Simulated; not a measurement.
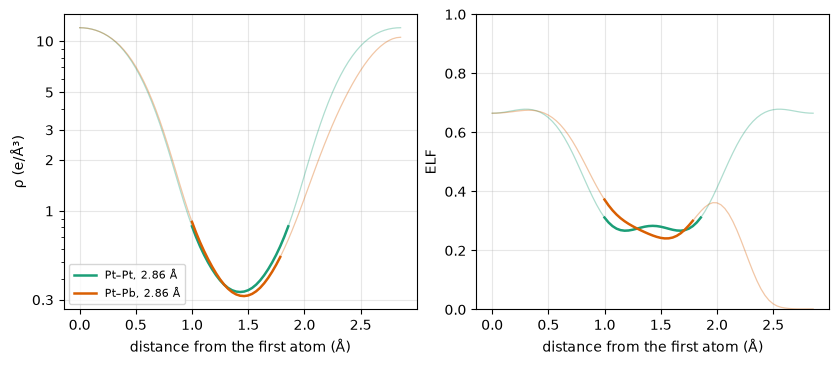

Figure 1: Pt₃Pb. Valence pseudo-density and electron localisation function along straight lines between neighbouring atoms. Thin, pale parts lie inside the atomic spheres.

Space group R-3m; changed on purpose from its base cell (equal xy, yz and zx shear strains of -1 %, PAW files); computed pressure about −3 GPa in this cell.

All numbers below come from DFT, LDA, PAW with the program's default frozen-core files, scalar-relativistic.

The density is the valence pseudo-density of a PAW calculation; it isn't the true density close to the nuclei.

### Compare the contacts.

Pt–Pt (2.86 Å): ρ is about 0.33 e/Å³ halfway; the ELF is about 0.30 at the midpoint (no shared electron pair shows on this line).
Pt–Pb (2.86 Å): ρ is about 0.32 e/Å³ halfway; the ELF is about 0.25 at the midpoint (no localised pair shows between them).

Run time: the run behind this (4 atoms in its input) took 22 s on one thread of Arm Neoverse V1, with a peak memory of 0.51 GiB. The host was shared, so the time is rough. The program was a development build.
